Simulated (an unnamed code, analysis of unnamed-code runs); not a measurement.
# A hop of Lu in SrMg2Sb2 (P-3m1), charge −1, part 2 of 3

How high is the barrier when Lu changes place in SrMg2Sb2 (P-3m1)? The case: Lu_Mg exchanging with V_Mg, charge −1, in a cell of 40 host atoms with 1 site emptied and Lu put on another atom's site.

unnamed code; plane-wave PAW DFT, PBEsol; nudged elastic band between two relaxed defect structures at fixed charge in a uniform background.

So far: The starting structure; Relaxation of the start point, charge −1.

## 2. Relaxation of the start point, charge −1 (continued)

Level of this step: plane-wave PAW DFT, PBEsol; relaxation of all atoms of a defect supercell at fixed charge in a uniform background (unnamed code).

The steps of the relaxation:

```tsv
step	energy less that of the first step (eV)	largest force component (eV/Å)
1	0.0000	0.6093
2	-0.4606	0.6467
3	-0.5722	0.1560
4	-0.6016	0.0520
5	-0.6088	0.0421
6	-0.6112	0.0140
```

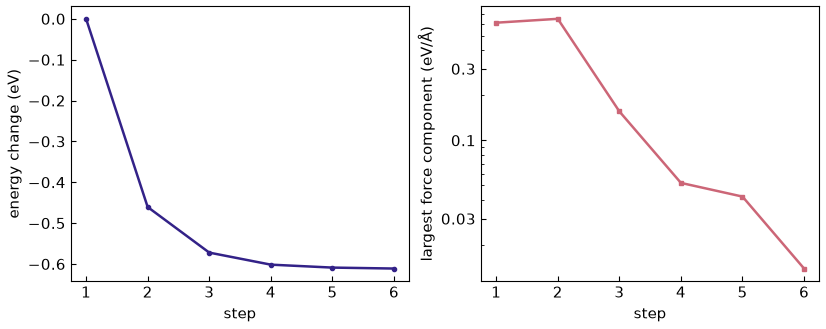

Energy and largest force along the relaxation.

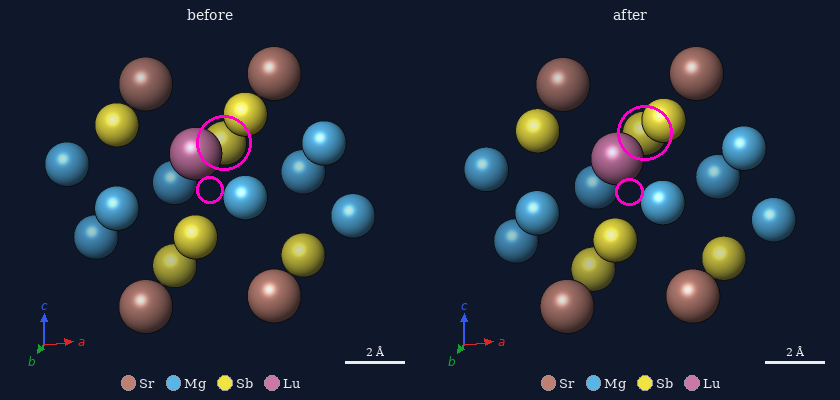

Before and after: the atoms that start within 5 Å of the centre. Sb19, which moves most, is ringed if it is among them. A ring with no atom in it marks the middle of the ideal hop.

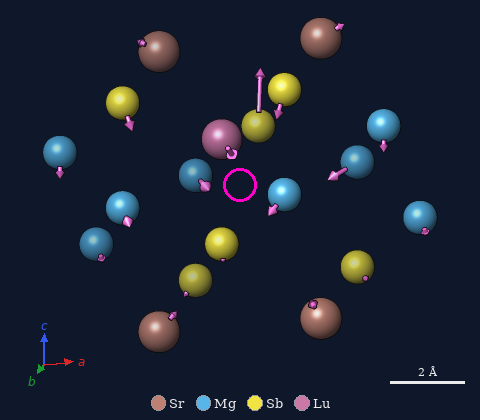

Displacements in the relaxation from the typed sites near the centre, exaggerated, the mean shift taken out; the longest in the cell stands for 0.41 Å. A ring marks the middle of the ideal hop wherever no atom is near it.

The atoms that moved most (Å, from the sites as typed, ahead of the random displacement, the mean shift of all atoms taken out):

```tsv
atom	dx	dy	dz	length
Sb19	0.000	0.042	0.410	0.413
Mg17	0.136	-0.133	-0.127	0.229
Mg37	-0.133	-0.132	-0.123	0.224
Lu8	-0.001	0.197	-0.069	0.208
Sr25	0.000	-0.118	0.148	0.189
Sb10	-0.048	0.012	-0.148	0.156
Sb29	0.047	0.013	-0.146	0.154
Mg7	-0.060	-0.059	-0.113	0.141
```

The relaxed structure:

```xyz
39
Lattice="9.3923 0.0000 0.0000 -4.6962 8.1340 0.0000 0.0000 0.0000 15.4973" Properties=species:S:1:pos:R:3 pbc="T T T"
Sr    0.0001   -0.0220   -0.0145
Mg    2.3299    1.3691    2.9703
Mg   -0.0039    2.6886    4.8815
Sb   -0.0011    2.6764    1.9691
Sb    2.3589    1.3596    5.8189
Sr   -0.0048   -0.0080    7.8030
Mg    2.2851    1.3017   10.5174
Lu   -0.0034    2.9134   12.5510
Sb   -0.0037    2.7286    9.6777
Sb    2.2972    1.3729   13.3838
Sr   -2.4365    4.0772    0.0502
Mg   -0.0010    5.4152    2.8297
Mg   -2.3455    6.8035    4.8737
Sb   -2.3498    6.8198    1.9320
Sb   -0.0029    5.4198    5.6890
Sr   -2.2942    4.1101    7.8325
Mg   -2.2149    6.6505   12.4925
Sb   -2.3844    6.7771    9.6705
Sb   -0.0023    5.4696   13.9420
Sr    4.6933    0.0998    0.0927
Mg    7.0589    1.3695    2.9688
Mg    4.6922    2.7131    4.9606
Sb    4.6937    2.7287    2.0825
Sb    7.0251    1.3597    5.8162
Sr    4.6938   -0.1124    7.8987
Mg    7.1007    1.3022   10.5188
Mg    4.6929    2.7196   12.5016
Sb    4.6935    2.6898    9.6470
Sb    7.0885    1.3741   13.3859
Sr    2.4339    4.0771    0.0491
Mg    4.6934    5.4676    2.9394
Mg    2.3377    6.8043    4.8704
Sb    2.3462    6.8204    1.9277
Sb    4.6910    5.4449    5.7914
Sr    2.2884    4.1112    7.8333
Mg    4.6939    5.4943   10.5750
Mg    2.2119    6.6521   12.4964
Sb    2.3771    6.7765    9.6755
Sb    4.6951    5.3825   13.4999
```

Neighbours of Lu8 at the end:

```tsv
atom	distance (Å)
Sb9	2.879
Sb29	2.891
Sb10	2.891
Sb19	2.910
Mg26	3.459
Mg7	3.460
Sr11	4.032
Sr30	4.033
```

Numbers from this step:

- free energy: -171859.8378 eV
- r.m.s. move of the farther half of the atoms: 0.07014 Å
- largest move from the ideal geometry of this structure, a common shift of the far atoms taken out: 0.3848 Å

The relaxation gained 0.611 eV and ended with a largest force component of 0.014 eV/Å.

## 3. Relaxation of the end point, charge −1

The end point is relaxed in the same cell; its occupations differ from the start's, which matters only where levels are partly filled. Atoms more than 3.2 Å from the middle of the hop start where the first relaxation left them, the nearer ones on or close to their ideal places, with small random displacements. A width of 0.01 eV lets levels that lie close at the Fermi energy share an electron.

A first try with fixed occupations did not converge, so this run has a small smearing.

Contents of qm1.end_smeared/input.yaml:

```yaml
crystal:
  lattice:
    - [9.39231078, 0.0, 0.0]
    - [-4.69615539, 8.13397974, 0.0]
    - [0.0, 0.0, 15.49729781]
  atoms:
    - { symbol: Sr, position: [-0.00118705, -0.00300123, -0.00270916] }
    - { symbol: Mg, position: [0.33237301, 0.16802399, 0.18989284] }
[... 4 atom lines left out ...]
    - { symbol: Mg, position: [0.32346346, 0.15973773, 0.67688995] }
    - { symbol: Lu, position: [0.333333, 0.666667, 0.685868] }
    - { symbol: Sb, position: [0.16666667, 0.33333333, 0.62697103] }
    - { symbol: Sb, position: [0.32912296, 0.16848271, 0.86185059] }
[... 6 atom lines left out ...]
    - { symbol: Mg, position: [0.1731439, 0.81732755, 0.80433803] }
    - { symbol: Sb, position: [0.16286871, 0.83288026, 0.6222404] }
    - { symbol: Sb, position: [0.33333333, 0.66666667, 0.87302897] }
[... 6 atom lines left out ...]
    - { symbol: Mg, position: [0.83621394, 0.15979257, 0.67697811] }
[... 2 atom lines left out ...]
    - { symbol: Sb, position: [0.8393333, 0.16863855, 0.86198163] }
[... 5 atom lines left out ...]
    - { symbol: Sr, position: [0.49651517, 0.50514357, 0.5036914] }
[... 1 atom line left out ...]
    - { symbol: Mg, position: [0.64456387, 0.81751877, 0.80458873] }
    - { symbol: Sb, position: [0.66979205, 0.83281061, 0.62255962] }
    - { symbol: Sb, position: [0.83090252, 0.66143375, 0.86933773] }
total_charge: -1
basis:
  ecutwfc: 420
  xc_grid: 2
hamiltonian:
  xc: pbesol
kpoints:
  mp_grid: { grid: [1, 1, 1] }
scf:
  occupations: { method: fermi_dirac, width: 0.01 }
  max_iter: 150
output:
  forces: true
relax:
  f_tol: 0.015
  max_steps: 70
  random_displacement: { amplitude: 0.01, seed: 1728 }
```

On the command line:

```bash
> dft run input.yaml --threads 4 --pin off --max-ram 7536MiB --backend cpu --events-out ev --progress --plain --runs-dir out
```

Numbers of over 12 decimals in the logs are rounded to 6 here.

The program printed:

```text
[...]
Crystal: 39 atoms, lattice volume = 1183.945 Å³
Basis set: ecut = 420 eV, 23175 PW (Γ), exchange–correlation on 128×128×216 points (8 copies of the dense FFT grid, shifted against one another)
Bands: 292, of which v1, the nominal top of the filled ones, is band 243 counted from 1 (242 counted from 0)
Symmetry: 1 space group operations
k-points: 1
[...]
SCF iter   1: F=—  HF=-171858.550564 eV  |F-HF|=—  |Δ(HF+E_count)|=         —  Δρ=7.66e-3  dr2=8.66e-1  ethr=1.77e-3  ⟨swp⟩=10.0  Hψ=1475  notcnv=0  defer=18
[...]
SCF iter  13: F=-171858.261396 eV  HF=-171858.261398 eV  |F-HF|=2.44e-6  |Δ(HF+E_count)|=   4.57e-7  Δρ=7.91e-6  dr2=2.95e-6  ethr=1.16e-9  ⟨swp⟩=5.0  Hψ=1166  notcnv=0
SCF 1 converged in 13 iterations: F = -171858.261396 eV  dr2 = 2.95e-6
[...]
- { symbol: Sb, position: [0.171194, 0.831126, 0.634888] }
    - { symbol: Sb, position: [0.332655, 0.665472, 0.874619] }
    - { symbol: Sr, position: [0.501077, 0.002478, -0.005275] }
    - { symbol: Mg, position: [0.832320, 0.163785, 0.184168] }
    - { symbol: Mg, position: [0.663917, 0.327962, 0.308867] }
[...]
- { symbol: Sr, position: [0.501119, 0.002344, 0.499393] }
    - { symbol: Mg, position: [0.855567, 0.182541, 0.691548] }
    - { symbol: Mg, position: [0.662432, 0.325117, 0.815162] }
[...]
- { symbol: Sr, position: [0.491385, 0.494903, -0.007348] }
    - { symbol: Mg, position: [0.833426, 0.667122, 0.178074] }
    - { symbol: Mg, position: [0.664032, 0.832321, 0.306177] }
    - { symbol: Sb, position: [0.668103, 0.833352, 0.122539] }
    - { symbol: Sb, position: [0.832432, 0.665073, 0.363682] }
    - { symbol: Sr, position: [0.508890, 0.499418, 0.494918] }
    - { symbol: Mg, position: [0.833120, 0.666398, 0.691304] }
    - { symbol: Mg, position: [0.663593, 0.840139, 0.819643] }
    - { symbol: Sb, position: [0.659837, 0.831164, 0.634907] }
    - { symbol: Sb, position: [0.834534, 0.669147, 0.875275] }
[key lines of the parts left out:]
SCF converged after 2 iterations
Free energy (F): -171859.837667 eV
Fermi energy:    7.566069 eV
```

Wall time 65 s (4 threads of Intel Xeon Platinum 8175M at 2.50GHz (Skylake/Cascade Lake), shared host); peak memory 1.5 GiB; 3.9 min of CPU time.

The steps of the relaxation:

```tsv
step	energy less that of the first step (eV)	largest force component (eV/Å)
1	0.0000	0.8506
2	-1.1062	0.4795
3	-1.4223	0.4648
4	-1.3971	0.3295
5	-1.5533	0.0994
6	-1.5688	0.0475
7	-1.5734	0.0475
8	-1.5763	0.0131
9	-1.5763	0.0131
```

Relaxation step 4 was tried and not accepted.

The atoms that moved most (Å, from the sites as typed, ahead of the random displacement, the mean shift of all atoms taken out):

```tsv
atom	dx	dy	dz	length
Sb9	0.000	-0.048	-0.444	0.446
Mg17	-0.076	0.184	0.236	0.309
Mg37	0.073	0.182	0.233	0.304
Mg26	0.076	0.183	0.225	0.300
Mg7	-0.074	0.183	0.225	0.300
Sb18	0.087	-0.016	0.195	0.215
Lu8	0.001	-0.209	0.048	0.214
Sb38	-0.085	-0.015	0.191	0.209
```

Neighbours of Lu8 at the end:

```tsv
atom	distance (Å)
Sb19	2.883
Sb38	2.890
Sb18	2.891
Sb9	2.912
Mg37	3.457
Mg17	3.457
Sr35	4.038
Sr16	4.039
```

This step gave:

```
free energy                                                                                       : -171859.8377 eV
r.m.s. move of the farther half of the atoms                                                      : 0.07684 Å
largest move from the ideal geometry of this structure, a common shift of the far atoms taken out : 0.3843 Å
```

The relaxation gained 1.576 eV and ended with a largest force component of 0.013 eV/Å. The end lies within 1 meV of the start.

(Continued in part 3 of 3.)

[Logs are printed without paths, hosts, clocks, repeated set-up lines and the standing remarks that a program may print on its own settings, such as how far it seeks lower states.]

[Hosts, paths, dates, database ids (printed as entryN), source tags and the programs' standing remarks are cut or masked in the printed files.]
